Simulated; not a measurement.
## SrCd: phonon calculation (part 1 of 2)

System: SrCd (2 atoms in the cell).
Method: DFT, PBEsol, all-electron LAPW, scalar-relativistic; harmonic phonons by finite displacements, no spin polarisation.

The structure derives from an entry of the Crystallography Open Database. It belongs to a series of runs on one base structure; here: volume scaled by 0.985. Figures and captions count atoms from 1; the log counts them from 0 in places.

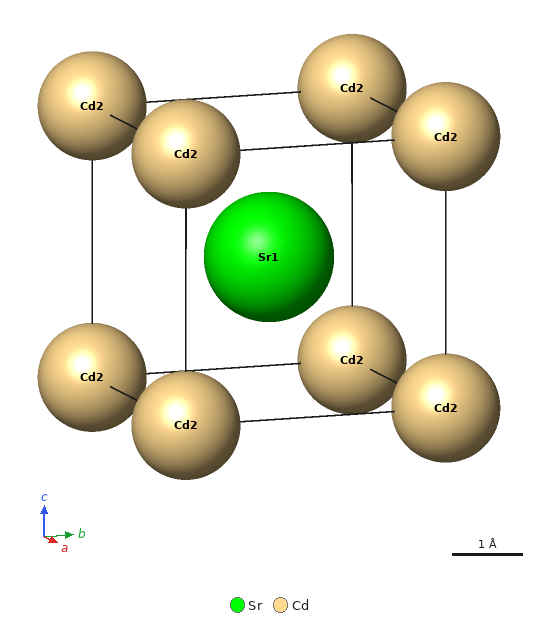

Figure 1. The input geometry (spheres-only view of the cell of the calculation, seen at an oblique angle; atoms are numbered from 1 in the order of the input).

Input file:
```yaml
crystal:
  lattice:
    - [3.96101824003, 0.0, 0.0]
    - [0.0, 3.96101824003, 0.0]
    - [0.0, 0.0, 3.96101824003]
  atoms:
    - { symbol: Sr, position: [0.5, 0.5, 0.5] }
    - { symbol: Cd, position: [0.0, 0.0, 0.0] }
kpoints:
  mp_grid: { grid: [10, 10, 10] }
scf:
  occupations: { method: fermi_dirac, width: 0.1 }
hamiltonian:
  xc: pbesol
  pseudopotentials: { kind: all_electron, lapw: { basis_error: 0.001 } }
phonons:
  qmesh: [2, 2, 2]
  qpath:
    path:
      - [0.0, 0.0, 0.0]
      - [0.0, 0.5, 0.0]
      - [0.5, 0.5, 0.0]
      - [0.0, 0.0, 0.0]
      - [0.5, 0.5, 0.5]
      - [0.0, 0.5, 0.0]
      - [0.5, 0.5, 0.5]
      - [0.5, 0.5, 0.0]
    npoints: 6
  temperatures: { t_min: 0, t_max: 1000, t_step: 100 }
```

Machine: 1 thread of Intel Xeon (Granite Rapids), 64 GiB of memory available, shared host.

Command:
```bash
dft run input.yaml --threads 1 --pin off --max-ram 3072MiB --backend cpu --events-out ev --progress --plain --runs-dir out
```

Log:
```
LAPW: plane waves up to 6.292 Å⁻¹, error target 1.0e-3 eV per atom; small_component_spin mean_spin; Sr in spheres of 1.577 Å, 26 of its electrons in bands, Dirac shells []; Cd in spheres of 1.750 Å, 20 of its electrons in bands, Dirac shells [] (how accurate: hamiltonian.pseudopotentials.lapw.basis_error, Limitations)
Engine: dft, x86_64-unknown-linux-gnu
Pseudopotentials: kind: all_electron
Pseudopotential: Sr, LAPW, valence charge 26, lapw/all_electron/scalar/gaussian/Sr, Koelling and Harmon's equation, gaussian nucleus
Pseudopotential: Cd, LAPW, valence charge 20, lapw/all_electron/scalar/gaussian/Cd, Koelling and Harmon's equation, gaussian nucleus
Functional definition: PBEsol
  exchange = pbesol_x
  correlation = pbesol_c
Crystal: 4 atoms, lattice volume = 124.294 Å³
Basis set: ecut = 150.8327528496416 eV, 519 PW (Γ), FFT grids on a1, a2, a2+a3, exchange–correlation at level 2
Bands: 56, of which v1, the nominal top of the filled ones, is band 46 counted from 1 (45 counted from 0)
Symmetry: 32 space group operations
k-points: 72 of 500
Non-local potential: Sr, projectors of the file, none
Non-local potential: Cd, projectors of the file, none
Initial density: superposition of atomic densities (chi_scale 0.1, normalization cell, long waves kept (reshape's long-wave potential 0.00 eV rms))
Initial wavefunctions: plane waves of lowest kinetic energy (no species holds an atomic orbital)
Functional: x = pbesol(κ = 0.804, μ = 0.12345679012345678), c = pbesol(β = 0.046)
iter 1 solved again at ethr=6.84e-5 eV; its pass at ethr=1.00e-1 eV (dr2=6.29e-2 eV) is discarded
SCF iter   1: F=—  HF=-477265.990623 eV  |F-HF|=—  |Δ(HF+E_count)|=         —  Δρ=6.76e-3  dr2=6.29e-2  ethr=6.84e-5  ⟨swp⟩=3.0  Hψ=25851  notcnv=0
preconditioner: auto → Kerker (q_TF=auto, 2.595 Å⁻¹)  [metal: Δε(μ)=0.047 eV  Ē_g=12.559 eV  σ=0.100 eV  W_gap=0.12  n_scr=38 (ndim 8)  ℏωp=21.1 eV  f_vac=0.000  D(μ)=2.48/eV (n_scr^D=10)]
SCF iter   2: F=—  HF=-477265.716769 eV  |F-HF|=—  |Δ(HF+E_count)|=   2.74e-1  Δρ=3.35e-3  dr2=1.81e-2  ethr=6.84e-5  ⟨swp⟩=3.0  Hψ=14055  notcnv=0
SCF iter   3: F=—  HF=-477265.670221 eV  |F-HF|=—  |Δ(HF+E_count)|=   4.65e-2  Δρ=2.85e-3  dr2=1.15e-2  ethr=1.97e-5  ⟨swp⟩=2.0  Hψ=12619  notcnv=0
SCF iter   4: F=—  HF=-477265.672288 eV  |F-HF|=—  |Δ(HF+E_count)|=   2.07e-3  Δρ=1.58e-3  dr2=4.84e-3  ethr=1.25e-5  ⟨swp⟩=2.0  Hψ=12623  notcnv=0
iter 5 solved again at ethr=3.98e-7 eV; its pass at ethr=5.26e-6 eV (dr2=3.66e-4 eV) is discarded
SCF iter   5: F=—  HF=-477265.672921 eV  |F-HF|=—  |Δ(HF+E_count)|=   6.33e-4  Δρ=3.37e-4  dr2=3.65e-4  ethr=3.98e-7  ⟨swp⟩=2.0  Hψ=20926  notcnv=0
SCF iter   6: F=—  HF=-477265.672815 eV  |F-HF|=—  |Δ(HF+E_count)|=   1.06e-4  Δρ=8.94e-5  dr2=2.36e-5  ethr=3.97e-7  ⟨swp⟩=2.0  Hψ=12619  notcnv=0
SCF iter   7: F=—  HF=-477265.672809 eV  |F-HF|=—  |Δ(HF+E_count)|=   5.94e-6  Δρ=5.38e-5  dr2=1.06e-5  ethr=2.57e-8  ⟨swp⟩=2.0  Hψ=12619  notcnv=0
SCF iter   8: F=—  HF=-477265.672805 eV  |F-HF|=—  |Δ(HF+E_count)|=   3.55e-6  Δρ=3.06e-5  dr2=3.41e-6  ethr=1.15e-8  ⟨swp⟩=2.0  Hψ=12619  notcnv=0
SCF iter   9: F=—  HF=-477265.672804 eV  |F-HF|=—  |Δ(HF+E_count)|=   1.48e-6  Δρ=6.81e-6  dr2=1.19e-7  ethr=3.71e-9  ⟨swp⟩=2.0  Hψ=12622  notcnv=0
SCF iter  10: F=—  HF=-477265.672804 eV  |F-HF|=—  |Δ(HF+E_count)|=   1.03e-7  Δρ=2.78e-6  dr2=1.43e-8  ethr=1.29e-10  ⟨swp⟩=2.0  Hψ=12619  notcnv=0
SCF iter  11: F=—  HF=-477265.672804 eV  |F-HF|=—  |Δ(HF+E_count)|=   7.51e-9  Δρ=1.16e-6  dr2=3.27e-9  ethr=1.55e-11  ⟨swp⟩=2.0  Hψ=12619  notcnv=0
SCF iter  12: F=-477265.672804 eV  HF=-477265.672804 eV  |F-HF|=1.16e-10  |Δ(HF+E_count)|=   5.59e-9  Δρ=3.91e-7  dr2=2.34e-10  ethr=9.37e-12 (applied; sched 3.55e-12)  ⟨swp⟩=2.0  Hψ=12619  notcnv=0
SCF 1 converged in 12 iterations: F = -477265.672804 eV  dr2 = 2.34e-10
phonons: the bands overlap, so this run is a metal and interpolates without the dipole-dipole term. If the crystal is really an insulator or semiconductor, its LO-TO splitting is missing
Symmetry: 2 space group operations
k-points: 156 of 500 (time reversal used)
Initial density: handed on by an earlier stage of this run
Initial wavefunctions: plane waves of lowest kinetic energy (no species holds an atomic orbital; no wavefunctions were taken with the density)
iter 1 solved again at ethr=1.51e-7 eV; its pass at ethr=1.00e-1 eV (dr2=1.39e-4 eV) is discarded
SCF iter   1: F=—  HF=-477265.672753 eV  |F-HF|=—  |Δ(HF+E_count)|=         —  Δρ=1.47e-4  dr2=1.38e-4  ethr=1.51e-7  ⟨swp⟩=4.9  Hψ=67747  notcnv=0
preconditioner: auto → Kerker (q_TF=auto, 2.595 Å⁻¹)  [metal: Δε(μ)=0.033 eV  Ē_g=13.102 eV  σ=0.100 eV  W_gap=0.08  n_scr=38 (ndim 8)  ℏωp=21.1 eV  f_vac=0.000  D(μ)=2.50/eV (n_scr^D=10)]
SCF iter   2: F=—  HF=-477265.672728 eV  |F-HF|=—  |Δ(HF+E_count)|=   2.50e-5  Δρ=9.65e-5  dr2=6.29e-5  ethr=1.50e-7  ⟨swp⟩=2.0  Hψ=27346  notcnv=0
SCF iter   3: F=—  HF=-477265.672712 eV  |F-HF|=—  |Δ(HF+E_count)|=   1.54e-5  Δρ=5.38e-5  dr2=2.01e-5  ethr=6.83e-8  ⟨swp⟩=2.0  Hψ=27346  notcnv=0
iter 4 solved again at ethr=1.77e-10 eV; its pass at ethr=2.19e-8 eV (dr2=1.63e-7 eV) is discarded
SCF iter   4: F=—  HF=-477265.672707 eV  |F-HF|=—  |Δ(HF+E_count)|=   4.75e-6  Δρ=8.54e-6  dr2=1.63e-7  ethr=1.77e-10  ⟨swp⟩=2.5  Hψ=45480  notcnv=0
SCF iter   5: F=—  HF=-477265.672707 eV  |F-HF|=—  |Δ(HF+E_count)|=   2.76e-7  Δρ=2.89e-6  dr2=1.78e-8  ethr=1.77e-10  ⟨swp⟩=2.3  Hψ=27396  notcnv=0
SCF iter   6: F=—  HF=-477265.672707 eV  |F-HF|=—  |Δ(HF+E_count)|=   1.11e-9  Δρ=1.96e-6  dr2=9.51e-9  ethr=1.94e-11  ⟨swp⟩=2.0  Hψ=27346  notcnv=0
SCF iter   7: F=—  HF=-477265.672707 eV  |F-HF|=—  |Δ(HF+E_count)|=   2.97e-9  Δρ=1.16e-6  dr2=4.31e-9  ethr=1.03e-11  ⟨swp⟩=2.0  Hψ=27346  notcnv=0
SCF iter   8: F=-477265.672707 eV  HF=-477265.672707 eV  |F-HF|=2.91e-10  |Δ(HF+E_count)|=   2.97e-9  Δρ=3.62e-7  dr2=3.55e-10  ethr=9.37e-12 (applied; sched 4.68e-12)  ⟨swp⟩=2.0  Hψ=27346  notcnv=0
SCF 2 converged in 8 iterations: F = -477265.672707 eV  dr2 = 3.55e-10
iter 1 solved again at ethr=7.01e-8 eV; its pass at ethr=1.00e-1 eV (dr2=6.45e-5 eV) is discarded
SCF iter   1: F=—  HF=-477265.672690 eV  |F-HF|=—  |Δ(HF+E_count)|=         —  Δρ=1.09e-4  dr2=6.37e-5  ethr=7.01e-8  ⟨swp⟩=5.3  Hψ=71473  notcnv=0
SCF iter   2: F=—  HF=-477265.672674 eV  |F-HF|=—  |Δ(HF+E_count)|=   1.66e-5  Δρ=6.44e-5  dr2=2.52e-5  ethr=6.92e-8  ⟨swp⟩=2.0  Hψ=27346  notcnv=0
SCF iter   3: F=—  HF=-477265.672670 eV  |F-HF|=—  |Δ(HF+E_count)|=   4.10e-6  Δρ=3.55e-5  dr2=8.36e-6  ethr=2.73e-8  ⟨swp⟩=2.0  Hψ=27346  notcnv=0
iter 4 solved again at ethr=1.61e-10 eV; its pass at ethr=9.09e-9 eV (dr2=1.48e-7 eV) is discarded
SCF iter   4: F=—  HF=-477265.672668 eV  |F-HF|=—  |Δ(HF+E_count)|=   1.76e-6  Δρ=6.76e-6  dr2=1.48e-7  ethr=1.61e-10  ⟨swp⟩=2.0  Hψ=45349  notcnv=0
SCF iter   5: F=—  HF=-477265.672668 eV  |F-HF|=—  |Δ(HF+E_count)|=   1.17e-7  Δρ=2.83e-6  dr2=1.30e-8  ethr=1.61e-10  ⟨swp⟩=2.6  Hψ=27500  notcnv=0
SCF iter   6: F=—  HF=-477265.672668 eV  |F-HF|=—  |Δ(HF+E_count)|=   2.85e-9  Δρ=1.98e-6  dr2=7.26e-9  ethr=1.42e-11  ⟨swp⟩=2.0  Hψ=27346  notcnv=0
SCF iter   7: F=—  HF=-477265.672668 eV  |F-HF|=—  |Δ(HF+E_count)|=  1.16e-10  Δρ=9.95e-7  dr2=2.49e-9  ethr=9.37e-12 (applied; sched 7.90e-12)  ⟨swp⟩=2.0  Hψ=27346  notcnv=0
SCF iter   8: F=-477265.672668 eV  HF=-477265.672668 eV  |F-HF|=0.00e0  |Δ(HF+E_count)|=   1.16e-9  Δρ=2.79e-7  dr2=1.87e-10  ethr=9.37e-12 (applied; sched 2.71e-12)  ⟨swp⟩=2.0  Hψ=27346  notcnv=0
SCF 3 converged in 8 iterations: F = -477265.672668 eV  dr2 = 1.87e-10
Basis set: ecut = 150.8327528496416 eV, 507 PW (Γ), exchange–correlation at level 2
k-points: 63 of 500
iter 1 solved again at ethr=6.84e-5 eV; its pass at ethr=1.00e-1 eV (dr2=6.29e-2 eV) is discarded
SCF iter   1: F=—  HF=-477265.990624 eV  |F-HF|=—  |Δ(HF+E_count)|=         —  Δρ=6.76e-3  dr2=6.29e-2  ethr=6.84e-5  ⟨swp⟩=3.1  Hψ=22629  notcnv=0
preconditioner: auto → Kerker (q_TF=auto, 2.595 Å⁻¹)  [metal: Δε(μ)=0.047 eV  Ē_g=12.559 eV  σ=0.100 eV  W_gap=0.12  n_scr=38 (ndim 8)  ℏωp=21.1 eV  f_vac=0.000  D(μ)=2.48/eV (n_scr^D=16)]
SCF iter   2: F=—  HF=-477265.716766 eV  |F-HF|=—  |Δ(HF+E_count)|=   2.74e-1  Δρ=3.35e-3  dr2=1.81e-2  ethr=6.84e-5  ⟨swp⟩=3.0  Hψ=12293  notcnv=0
SCF iter   3: F=—  HF=-477265.670222 eV  |F-HF|=—  |Δ(HF+E_count)|=   4.65e-2  Δρ=2.85e-3  dr2=1.15e-2  ethr=1.97e-5  ⟨swp⟩=2.0  Hψ=11041  notcnv=0
SCF iter   4: F=—  HF=-477265.672289 eV  |F-HF|=—  |Δ(HF+E_count)|=   2.07e-3  Δρ=1.58e-3  dr2=4.84e-3  ethr=1.25e-5  ⟨swp⟩=2.0  Hψ=11042  notcnv=0
iter 5 solved again at ethr=3.98e-7 eV; its pass at ethr=5.26e-6 eV (dr2=3.66e-4 eV) is discarded
SCF iter   5: F=—  HF=-477265.672922 eV  |F-HF|=—  |Δ(HF+E_count)|=   6.33e-4  Δρ=3.37e-4  dr2=3.66e-4  ethr=3.98e-7  ⟨swp⟩=2.0  Hψ=18305  notcnv=0
SCF iter   6: F=—  HF=-477265.672816 eV  |F-HF|=—  |Δ(HF+E_count)|=   1.06e-4  Δρ=8.94e-5  dr2=2.36e-5  ethr=3.97e-7  ⟨swp⟩=2.0  Hψ=11041  notcnv=0
SCF iter   7: F=—  HF=-477265.672809 eV  |F-HF|=—  |Δ(HF+E_count)|=   6.85e-6  Δρ=5.38e-5  dr2=1.06e-5  ethr=2.57e-8  ⟨swp⟩=2.0  Hψ=11041  notcnv=0
SCF iter   8: F=—  HF=-477265.672805 eV  |F-HF|=—  |Δ(HF+E_count)|=   3.62e-6  Δρ=3.08e-5  dr2=3.45e-6  ethr=1.16e-8  ⟨swp⟩=2.0  Hψ=11041  notcnv=0
SCF iter   9: F=—  HF=-477265.672804 eV  |F-HF|=—  |Δ(HF+E_count)|=   1.47e-6  Δρ=6.79e-6  dr2=1.18e-7  ethr=3.75e-9  ⟨swp⟩=2.0  Hψ=11041  notcnv=0
SCF iter  10: F=—  HF=-477265.672804 eV  |F-HF|=—  |Δ(HF+E_count)|=   1.03e-7  Δρ=2.78e-6  dr2=1.43e-8  ethr=1.29e-10  ⟨swp⟩=2.0  Hψ=11041  notcnv=0
SCF iter  11: F=—  HF=-477265.672804 eV  |F-HF|=—  |Δ(HF+E_count)|=   7.10e-9  Δρ=1.16e-6  dr2=3.26e-9  ethr=1.55e-11  ⟨swp⟩=2.0  Hψ=11041  notcnv=0
SCF iter  12: F=-477265.672804 eV  HF=-477265.672804 eV  |F-HF|=2.33e-10  |Δ(HF+E_count)|=   5.30e-9  Δρ=3.89e-7  dr2=2.32e-10  ethr=9.42e-12 (applied; sched 3.55e-12)  ⟨swp⟩=2.0  Hψ=11041  notcnv=0
SCF 4 converged in 12 iterations: F = -477265.672804 eV  dr2 = 2.32e-10
k-points: 141 of 500 (time reversal used)
iter 1 solved again at ethr=2.76e-7 eV; its pass at ethr=1.00e-1 eV (dr2=2.53e-4 eV) is discarded
SCF iter   1: F=—  HF=-477265.672757 eV  |F-HF|=—  |Δ(HF+E_count)|=         —  Δρ=1.57e-4  dr2=2.52e-4  ethr=2.76e-7  ⟨swp⟩=4.8  Hψ=60326  notcnv=0
preconditioner: auto → Kerker (q_TF=auto, 2.595 Å⁻¹)  [metal: Δε(μ)=0.033 eV  Ē_g=13.101 eV  σ=0.100 eV  W_gap=0.08  n_scr=38 (ndim 8)  ℏωp=21.1 eV  f_vac=0.000  D(μ)=2.50/eV (n_scr^D=16)]
SCF iter   2: F=—  HF=-477265.672727 eV  |F-HF|=—  |Δ(HF+E_count)|=   3.02e-5  Δρ=1.03e-4  dr2=1.22e-4  ethr=2.74e-7  ⟨swp⟩=2.0  Hψ=24722  notcnv=0
SCF iter   3: F=—  HF=-477265.672710 eV  |F-HF|=—  |Δ(HF+E_count)|=   1.66e-5  Δρ=5.46e-5  dr2=3.54e-5  ethr=1.32e-7  ⟨swp⟩=2.0  Hψ=24722  notcnv=0
iter 4 solved again at ethr=3.92e-10 eV; its pass at ethr=3.85e-8 eV (dr2=3.61e-7 eV) is discarded
SCF iter   4: F=—  HF=-477265.672699 eV  |F-HF|=—  |Δ(HF+E_count)|=   1.16e-5  Δρ=1.06e-5  dr2=3.61e-7  ethr=3.92e-10  ⟨swp⟩=2.0  Hψ=40984  notcnv=0
SCF iter   5: F=—  HF=-477265.672698 eV  |F-HF|=—  |Δ(HF+E_count)|=   3.14e-7  Δρ=4.46e-6  dr2=6.34e-8  ethr=3.92e-10  ⟨swp⟩=2.0  Hψ=24722  notcnv=0
SCF iter   6: F=—  HF=-477265.672698 eV  |F-HF|=—  |Δ(HF+E_count)|=   1.25e-8  Δρ=2.73e-6  dr2=2.82e-8  ethr=6.89e-11  ⟨swp⟩=2.0  Hψ=24722  notcnv=0
SCF iter   7: F=—  HF=-477265.672698 eV  |F-HF|=—  |Δ(HF+E_count)|=   1.98e-8  Δρ=1.40e-6  dr2=8.53e-9  ethr=3.06e-11  ⟨swp⟩=2.0  Hψ=24722  notcnv=0
SCF iter   8: F=-477265.672698 eV  HF=-477265.672698 eV  |F-HF|=1.75e-10  |Δ(HF+E_count)|=   2.85e-9  Δρ=4.30e-7  dr2=5.00e-10  ethr=9.42e-12 (applied; sched 9.27e-12)  ⟨swp⟩=2.0  Hψ=24722  notcnv=0
SCF 5 converged in 8 iterations: F = -477265.672698 eV  dr2 = 5.00e-10
iter 1 solved again at ethr=1.19e-7 eV; its pass at ethr=1.00e-1 eV (dr2=1.10e-4 eV) is discarded
SCF iter   1: F=—  HF=-477265.672702 eV  |F-HF|=—  |Δ(HF+E_count)|=         —  Δρ=9.96e-5  dr2=1.08e-4  ethr=1.19e-7  ⟨swp⟩=5.2  Hψ=63430  notcnv=0
SCF iter   2: F=—  HF=-477265.672694 eV  |F-HF|=—  |Δ(HF+E_count)|=   8.50e-6  Δρ=7.10e-5  dr2=6.69e-5  ethr=1.18e-7  ⟨swp⟩=2.0  Hψ=24722  notcnv=0
iter 3 solved again at ethr=6.43e-9 eV; its pass at ethr=7.27e-8 eV (dr2=5.92e-6 eV) is discarded
SCF iter   3: F=—  HF=-477265.672681 eV  |F-HF|=—  |Δ(HF+E_count)|=   1.24e-5  Δρ=2.40e-5  dr2=5.91e-6  ethr=6.43e-9  ⟨swp⟩=2.0  Hψ=40984  notcnv=0
SCF iter   4: F=—  HF=-477265.672680 eV  |F-HF|=—  |Δ(HF+E_count)|=   1.60e-6  Δρ=1.94e-5  dr2=5.42e-6  ethr=6.43e-9  ⟨swp⟩=2.0  Hψ=24722  notcnv=0
SCF iter   5: F=—  HF=-477265.672679 eV  |F-HF|=—  |Δ(HF+E_count)|=   9.18e-7  Δρ=4.54e-6  dr2=1.90e-7  ethr=5.90e-9  ⟨swp⟩=2.0  Hψ=24722  notcnv=0
SCF iter   6: F=—  HF=-477265.672679 eV  |F-HF|=—  |Δ(HF+E_count)|=   9.11e-8  Δρ=2.12e-6  dr2=2.16e-8  ethr=2.07e-10  ⟨swp⟩=2.0  Hψ=24722  notcnv=0
SCF iter   7: F=—  HF=-477265.672679 eV  |F-HF|=—  |Δ(HF+E_count)|=   4.31e-9  Δρ=9.41e-7  dr2=2.54e-9  ethr=2.35e-11  ⟨swp⟩=2.0  Hψ=24722  notcnv=0
SCF iter   8: F=-477265.672679 eV  HF=-477265.672679 eV  |F-HF|=0.00e0  |Δ(HF+E_count)|=  5.82e-10  Δρ=1.52e-7  dr2=5.63e-11  ethr=9.42e-12 (applied; sched 2.76e-12)  ⟨swp⟩=2.0  Hψ=24722  notcnv=0
SCF 6 converged in 8 iterations: F = -477265.672679 eV  dr2 = 5.63e-11
Basis set: ecut = 150.8327528496416 eV, 531 PW (Γ), FFT grids on a1, a2, 2a1−a2+a3, exchange–correlation at level 2
Symmetry: 96 space group operations
k-points: 28 of 500
iter 1 solved again at ethr=6.83e-5 eV; its pass at ethr=1.00e-1 eV (dr2=6.29e-2 eV) is discarded
```

The PBEsol phonon run behind this took 11 min of wall time on one thread of Intel Xeon 6975P-C (Granite Rapids). The machine was shared, so the time is rough. The program was a development build.
